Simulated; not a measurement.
# CH₃F₂InS: single points with varied inputs, part 2 of 2

Gaussian basis; the settings change from run to run. Earlier steps stand in the parts before.

**6. wB97M-V/def2-TZVPD**

This run has charge -1, multiplicity 2, atoms shaken by 0.15 Å, a point charge of -1.00 e beside it, the search for lower states set to off.

in.yaml reads:

```yaml
crystal:
  periodic: [false, false, false]
  atoms:
    - {symbol: C, position_ang: [-0.414816, -0.728397, 1.432272]}
    - {symbol: S, position_ang: [0.733824, 0.902487, 1.100129]}
    - {symbol: In, position_ang: [0.372182, 0.880111, -0.987196]}
    - {symbol: F, position_ang: [-0.479539, -0.495815, -2.567618]}
    - {symbol: F, position_ang: [1.621523, 2.018456, -2.568635]}
    - {symbol: H, position_ang: [-1.730186, -0.522849, 0.714339]}
    - {symbol: H, position_ang: [-0.656076, -0.815170, 2.149587]}
    - {symbol: H, position_ang: [-0.268577, -1.463853, 0.689266]}
basis:
  gaussian: {orbitals: def2-TZVPD, point_charges: [{charge: -1.00, position_ang: [5.512, -0.540, 0.975]}]}
total_charge: -1
magnetization: {spin_polarized: true, initial_magnetization: 1}
hamiltonian: {xc: {name: wB97M-V}}
scf: {lower_state_search: off}
output: {forces: true}
```

Command:

```bash
> dft run in.yaml --threads 4 --pin off --events-out ev --progress --plain --max-ram 10444MiB
```

The log of the run:

```text
Functional definition: wB97M-V
  name "wB97M-V"
  cite "Mardirossian & Head-Gordon, J. Chem. Phys. 144, 214110 (2016) doi:10.1063/1.4952647"
  cite "Becke, J. Chem. Phys. 107, 8554 (1997) doi:10.1063/1.475007"
  cite "Vydrov & Van Voorhis, J. Chem. Phys. 133, 244103 (2010) doi:10.1063/1.3521275"
  # Of w^i u^j: cxij and so on, Table III.
  parameter omega = 0.3/bohr
  parameter cx = 0.15
  parameter cx01 = 1.007
  parameter cx10 = 0.259
  parameter css00 = 0.443
  parameter css04 = -1.437
  parameter css10 = -4.535
  parameter css20 = -3.390
  parameter css43 = 4.278
  parameter cos00 = 1.000
  parameter cos10 = 1.358
  parameter cos20 = 2.924
  parameter cos21 = -8.812
  parameter cos60 = -1.390
  parameter cos61 = 9.142
  parameter b = 6.0
  parameter c = 0.01
  gx(w, u) = 1 - cx + cx01*u + cx10*w
  gss(w, u) = css00 + css04*u^4 + css10*w + css20*w^2 + css43*w^4*u^3
  gos(w, u) = cos00 + cos10*w + (cos20 + cos21*u)*w^2 + (cos60 + cos61*u)*w^6
  exchange = spin_sum(e_x_unif_sr(omega)*gx(b97_w, b97_u_x)) + cx*exact_x_sr(omega) + exact_x_lr(omega)
  correlation = spin_sum(e_c_pw_mod_same_spin*gss(b97_w, b97_u_same))
      + integral(e_c_pw_mod_opposite_spin*gos(b97_w_opposite, b97_u_opposite)) + vv10(b, c)
these checks for a lower state are left out or cut short: stability, starts, cluster_reference, orbital_swaps, neighbouring_geometries, increment
1495 factors; their error is unknown
445 factors; integrals over basis functions are off by at most 2.5e-5 eV
mean field evaluation 1: about -22518.7509 eV, gradient 2.8e1 eV
mean field evaluation 2: about -22517.6445 eV, gradient 3.9e1 eV
mean field evaluation 4: about -22522.4788 eV, gradient 2.3e0 eV
mean field evaluation 8: about -22522.5339 eV, gradient 2.0e-1 eV
mean field evaluation 16: about -22522.5751 eV, gradient 4.1e-3 eV
mean field -22522.57512617 eV, -827.6893695372 hartree, gradient 7.8e-6 eV, S^2 0.754220; 0 other end points of the search recorded, 0 dependent functions left out
the calculation of the forces begins
reference -22522.57520530 eV, -827.6893724450 hartree; 33, 32 occupied and 213, 214 virtual orbitals, 1495 factors
Total energy: -22522.57520530 eV, -827.6893724450 hartree
Atom 0 at    -0.414816    -0.728397     1.432272 Å, force     6.309148     7.419166   -32.761114 eV/Å
Atom 1 at     0.733824     0.902487     1.100129 Å, force    -0.222522    -2.664981     6.861401 eV/Å
Atom 2 at     0.372182     0.880111    -0.987196 Å, force    -1.342036     0.758565    -9.058014 eV/Å
Atom 3 at    -0.479539    -0.495815    -2.567618 Å, force     0.564744     0.401678     1.245438 eV/Å
Atom 4 at     1.621523     2.018456    -2.568635 Å, force    -0.810476    -0.764498     1.447395 eV/Å
Atom 5 at    -1.730186    -0.522849     0.714339 Å, force     3.207022     0.121271     2.034339 eV/Å
Atom 6 at    -0.656076    -0.815170     2.149587 Å, force    -9.102966    -3.956539    29.822962 eV/Å
Atom 7 at    -0.268577    -1.463853     0.689266 Å, force     1.184687    -1.218726     0.288721 eV/Å
Dipole moment:     0.260754    -0.426078     1.628553 e Å
Checks for a lower state left out: stability, starts, cluster_reference, orbital_swaps, neighbouring_geometries, increment
```

Wall time 22 s (4 threads of Arm Neoverse V1, shared host); peak memory 1 GiB.

Largest force 34.178 eV/Å, ⟨S²⟩ 0.754.

**7. B3LYP5/def2-SVP**

This run has charge -1, multiplicity 2.

in.yaml reads:

```yaml
crystal:
  periodic: [false, false, false]
  atoms:
    - {symbol: C, position_ang: [-0.473918, -0.628520, 1.253422]}
    - {symbol: S, position_ang: [0.670333, 0.764958, 0.979351]}
    - {symbol: In, position_ang: [0.669130, 0.868821, -1.356461]}
    - {symbol: F, position_ang: [-0.403573, -0.378200, -2.388270]}
    - {symbol: F, position_ang: [1.631899, 2.081225, -2.509965]}
    - {symbol: H, position_ang: [-1.469636, -0.410909, 0.873144]}
    - {symbol: H, position_ang: [-0.525533, -0.747669, 2.335807]}
    - {symbol: H, position_ang: [-0.098701, -1.549696, 0.812973]}
basis:
  gaussian: {orbitals: def2-SVP}
total_charge: -1
magnetization: {spin_polarized: true, initial_magnetization: 1}
hamiltonian: {xc: {name: B3LYP5}}
output: {forces: true}
```

The command is unchanged.

The log of the run, cut to the lines that bear on the results:

```text
Functional definition: B3LYP5
  name "B3LYP5"
  cite "Stephens, Devlin, Chabalowski & Frisch, J. Phys. Chem. 98, 11623 (1994) doi:10.1021/j100096a001"
  cite "Becke, Phys. Rev. A 38, 3098 (1988) doi:10.1103/PhysRevA.38.3098"
  cite "Lee, Yang & Parr, Phys. Rev. B 37, 785 (1988) doi:10.1103/PhysRevB.37.785"
  cite "Vosko, Wilk & Nusair, Can. J. Phys. 58, 1200 (1980) doi:10.1139/p80-159"
[...]
1054 factors; integrals over basis functions are off by at most 1.2e-3 eV
[...]
mean field -22518.17313523 eV, -827.5275993536 hartree, gradient 3.1e-5 eV, S^2 0.751802; 2 other end points of the search recorded, 0 dependent functions left out
[...]
reference -22518.17339797 eV, -827.5276090092 hartree; 33, 32 occupied and 68, 69 virtual orbitals, 1054 factors
Total energy: -22518.17339797 eV, -827.5276090092 hartree
Atom 0 at    -0.473918    -0.628520     1.253422 Å, force     0.225918     0.260931     0.331697 eV/Å
Atom 1 at     0.670333     0.764958     0.979351 Å, force     0.289291     0.206142     3.144188 eV/Å
Atom 2 at     0.669130     0.868821    -1.356461 Å, force    -0.010539     0.014175    -0.591111 eV/Å
Atom 3 at    -0.403573    -0.378200    -2.388270 Å, force    -1.364130    -1.591311    -1.194608 eV/Å
Atom 4 at     1.631899     2.081225    -2.509965 Å, force     1.400664     1.760070    -1.588475 eV/Å
Atom 5 at    -1.469636    -0.410909     0.873144 Å, force    -0.429859    -0.012112    -0.214538 eV/Å
Atom 6 at    -0.525533    -0.747669     2.335807 Å, force    -0.169404    -0.223122     0.350746 eV/Å
Atom 7 at    -0.098701    -1.549696     0.812973 Å, force     0.058059    -0.414772    -0.237899 eV/Å
Dipole moment:    -0.173043    -0.233565     0.556894 e Å
```

Run time: 2.9 s. Hardware: 4 threads of Arm Neoverse V1, shared host.

Largest force 3.164 eV/Å, ⟨S²⟩ 0.752.

**8. B97/def2-TZVP**

This run has atoms shaken by 0.15 Å.

in.yaml reads:

```yaml
crystal:
  periodic: [false, false, false]
  atoms:
    - {symbol: C, position_ang: [-0.142304, -0.591846, 1.446912]}
    - {symbol: S, position_ang: [0.752826, 0.722581, 1.148184]}
    - {symbol: In, position_ang: [0.837220, 1.062854, -1.422939]}
    - {symbol: F, position_ang: [-0.707922, -0.532214, -2.253107]}
    - {symbol: F, position_ang: [1.650552, 2.049362, -2.649454]}
    - {symbol: H, position_ang: [-1.314824, -0.523262, 0.660555]}
    - {symbol: H, position_ang: [-0.414334, -0.895541, 2.537018]}
    - {symbol: H, position_ang: [-0.182640, -1.650049, 0.840125]}
basis:
  gaussian: {orbitals: def2-TZVP}
hamiltonian: {xc: {name: B97}}
output: {forces: true}
```

Launched as before.

The log of the run, cut to the lines that bear on the results:

```text
Functional definition: B97
  name "B97"
  cite "Becke, J. Chem. Phys. 107, 8554 (1997) doi:10.1063/1.475007"
[...]
      + integral(e_c_pw_opposite_spin*poly(b97_u_opposite, cos0, cos1, cos2))
1360 factors; their error is unknown
[...]
mean field -22527.70233416 eV, -827.8777909553 hartree, gradient 1.5e-5 eV, S^2 0.000000; 0 other end points of the search recorded, 0 dependent functions left out
[...]
reference -22527.70237368 eV, -827.8777924078 hartree; 32, 32 occupied and 166, 166 virtual orbitals, 1360 factors
Total energy: -22527.70237368 eV, -827.8777924078 hartree
Atom 0 at    -0.142304    -0.591846     1.446912 Å, force    -8.045596    -7.341135    -2.559853 eV/Å
Atom 1 at     0.752826     0.722581     1.148184 Å, force     3.484086     4.015920    -1.903873 eV/Å
Atom 2 at     0.837220     1.062854    -1.422939 Å, force    -4.484282    -5.313326     4.367578 eV/Å
Atom 3 at    -0.707922    -0.532214    -2.253107 Å, force     1.918761     1.978429     1.014874 eV/Å
Atom 4 at     1.650552     2.049362    -2.649454 Å, force     2.412424     2.946331    -3.651249 eV/Å
Atom 5 at    -1.314824    -0.523262     0.660555 Å, force     2.275709     0.488058     2.960392 eV/Å
Atom 6 at    -0.414334    -0.895541     2.537018 Å, force     0.488918     1.128613    -1.792128 eV/Å
Atom 7 at    -0.182640    -1.650049     0.840125 Å, force     1.949980     2.097110     1.564259 eV/Å
Dipole moment:     0.348511     0.271327     0.573937 e Å
```

It took 7 s on 4 threads of Arm Neoverse V1, shared host; peak memory 0.57 GiB.

Largest force 11.188 eV/Å, dipole 3.48 D.

**9. B3LYP/def2-TZVPP**

Options: multiplicity 3, atoms shaken by 0.08 Å, the search for lower states set to off.

in.yaml reads:

```yaml
crystal:
  periodic: [false, false, false]
  atoms:
    - {symbol: C, position_ang: [-0.352688, -0.587368, 1.226284]}
    - {symbol: S, position_ang: [0.537923, 0.805436, 1.008110]}
    - {symbol: In, position_ang: [0.673042, 0.853666, -1.428007]}
    - {symbol: F, position_ang: [-0.423974, -0.506867, -2.520980]}
    - {symbol: F, position_ang: [1.649728, 2.224147, -2.371756]}
    - {symbol: H, position_ang: [-1.480527, -0.437573, 0.850556]}
    - {symbol: H, position_ang: [-0.505855, -0.722285, 2.222244]}
    - {symbol: H, position_ang: [0.040928, -1.320115, 0.730218]}
basis:
  gaussian: {orbitals: def2-TZVPP}
magnetization: {spin_polarized: true, initial_magnetization: 2}
hamiltonian: {xc: {name: B3LYP}}
scf: {lower_state_search: off}
output: {forces: true}
```

Same command.

The log of the run, cut to the lines that bear on the results:

```text
Functional definition: B3LYP
  name "B3LYP"
  cite "Stephens, Devlin, Chabalowski & Frisch, J. Phys. Chem. 98, 11623 (1994) doi:10.1021/j100096a001"
  cite "Becke, Phys. Rev. A 38, 3098 (1988) doi:10.1103/PhysRevA.38.3098"
  cite "Lee, Yang & Parr, Phys. Rev. B 37, 785 (1988) doi:10.1103/PhysRevB.37.785"
  cite "Vosko, Wilk & Nusair, Can. J. Phys. 58, 1200 (1980) doi:10.1139/p80-159"
[...]
1430 factors; their error is unknown
[...]
mean field -22533.04367278 eV, -828.0740815290 hartree, gradient 4.8e-6 eV, S^2 2.006171; 0 other end points of the search recorded, 0 dependent functions left out
[...]
reference -22533.04397495 eV, -828.0740926335 hartree; 33, 31 occupied and 194, 196 virtual orbitals, 1430 factors
Total energy: -22533.04397495 eV, -828.0740926335 hartree
Atom 0 at    -0.352688    -0.587368     1.226284 Å, force    -5.584735     3.009675     0.422582 eV/Å
Atom 1 at     0.537923     0.805436     1.008110 Å, force     1.289949     2.914930     2.727069 eV/Å
Atom 2 at     0.673042     0.853666    -1.428007 Å, force    -0.502434    -1.491852    -2.795280 eV/Å
Atom 3 at    -0.423974    -0.506867    -2.520980 Å, force     0.038421     0.216995     0.224341 eV/Å
Atom 4 at     1.649728     2.224147    -2.371756 Å, force     0.730703     1.211248    -0.694877 eV/Å
Atom 5 at    -1.480527    -0.437573     0.850556 Å, force     2.162806    -0.218519     0.164348 eV/Å
Atom 6 at    -0.505855    -0.722285     2.222244 Å, force    -0.094003    -0.968972     2.832738 eV/Å
Atom 7 at     0.040928    -1.320115     0.730218 Å, force     1.959294    -4.673505    -2.880921 eV/Å
Dipole moment:    -0.267452    -0.299346     1.651163 e Å
Checks for a lower state left out: stability, starts, cluster_reference, orbital_swaps, neighbouring_geometries, increment
```

Wall time 6.5 s (4 threads of Arm Neoverse V1, shared host); peak memory 0.72 GiB.

Largest force 6.358 eV/Å, dipole 8.16 D, ⟨S²⟩ 2.006.

**10. The runs in one table**

```csv
level,charge,multiplicity,geometry,functions,energy (eV),time
BHLYP/def2-SVP,1,2,shaken,101,-22507.586,2.9 s
CCSD/STO-3G,0,3,"relaxed, point charge",54,-171739.684,39 s
PBEsol/def2-TZVPD,-1,2,relaxed,246,-22480.621,9.5 s
wB97M-V/STO-3G,-1,2,relaxed,54,-171836.376,42 s
wB97M-V/def2-TZVPD,-1,2,"shaken, point charge",246,-22522.575,22 s
B3LYP5/def2-SVP,-1,2,relaxed,101,-22518.173,2.9 s
B97/def2-TZVP,0,1,shaken,198,-22527.702,7 s
B3LYP/def2-TZVPP,0,3,shaken,227,-22533.044,6.5 s
```

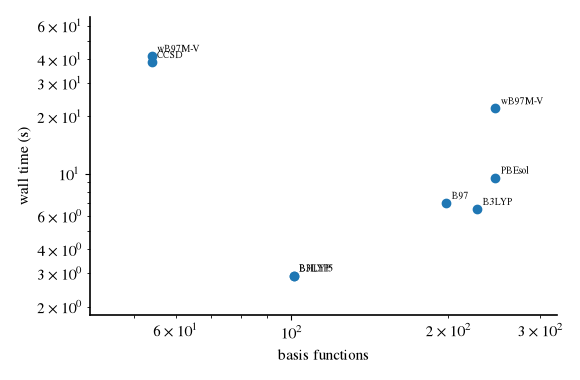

Wall time against the number of basis functions (shared host).

**11. Summary of results**

This closing draws on all 2 parts.

```
quantity                  value
    runs                      8
quickest  BHLYP/def2-SVP, 2.9 s
 slowest   wB97M-V/STO-3G, 42 s
```

In words: The runs differ in state or geometry as well as level, so their energies can't be set against each other. Run time spans a factor of 14, from BHLYP/def2-SVP to wB97M-V/STO-3G. The jobs differ in tasks and options as well as level.
